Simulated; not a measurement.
# Reflection and absorption of GeS

GeS in the orthorhombic space group Pnma, with a = 10.481 Å, b = 3.646 Å and c = 4.299 Å. The run used r²SCAN, from independent transitions between the bands, on a mesh of 2 × 6 × 6 k-points, with Gaussian lines of 0.17 eV full width. The curves follow from the dielectric function for the field along the crystal's 3.65 Å period.

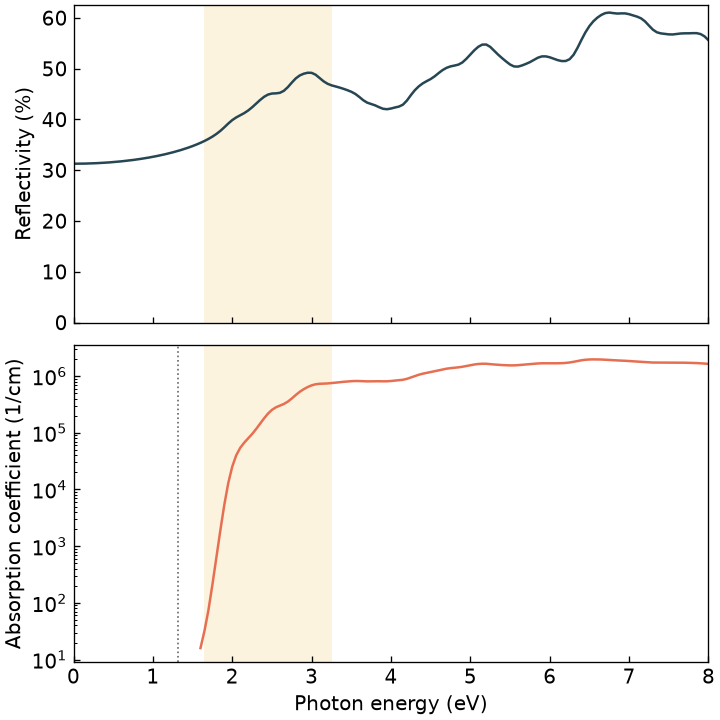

At normal incidence a surface in air reflects 32.6 % of light of 1.0 eV. In the range shown reflectivity peaks at 6.8 eV with 61 %. The dotted line marks the smallest vertical gap on the mesh, 1.31 eV. The absorption curve is drawn from 1.6 eV on, since nearer the gap the width of the lines shapes it. At 2.5 eV the coefficient is 250000 per cm, so the intensity falls to 1/e within 39.5 nm. Visible light is shaded.

Weak waves in the curves can still stem from the k-mesh. The attraction between electron and hole is left out; it would move strength to lower energies. Local fields are left out too. r²SCAN as a rule gives too small a gap, so direct absorption probably starts at a higher energy in the real crystal.

Values given without a source come from calculations.

Cost of the run (SCF and optical response, r2SCAN, GeS, 8 atoms, k-mesh 2×6×5, cutoff 500 eV, dense mesh 2×6×6): 74 s of wall time on 4 threads of Intel Xeon Platinum 8488C (Sapphire Rapids), shared host.
